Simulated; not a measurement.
# La on the Li site in LiF: how the atoms around it move

La on the Li site in LiF, a crystal with space group Fm3̄m: charge state −1, in a supercell of 54 atoms whose total spin moment was set to 1 μB. The atoms were relaxed with PBEsol.

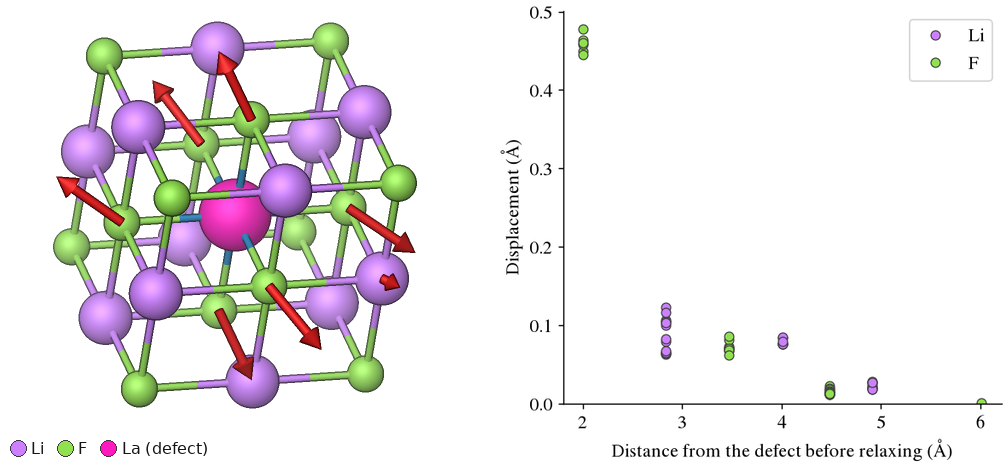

Left: the surroundings of the defect before relaxing, with arrows 3 times as long as the displacements. Right: how far each other atom moves.

The nearest neighbours of the La atom are six F. Their distance from it grows from 2.00 to 2.38 Å on average. The largest displacement of another atom is 0.48 Å; beyond 4.2 Å, half the shortest distance between a defect and its periodic image, no atom moves by more than 0.03 Å.

Cost of the run (relaxation of atoms, PBEsol, spin-polarised, Li26LaF27, 54 atoms, charge -1, k-mesh 1×1×1, cutoff 420 eV): 1.9 min of wall time on 4 threads of Arm Neoverse V1, shared host.
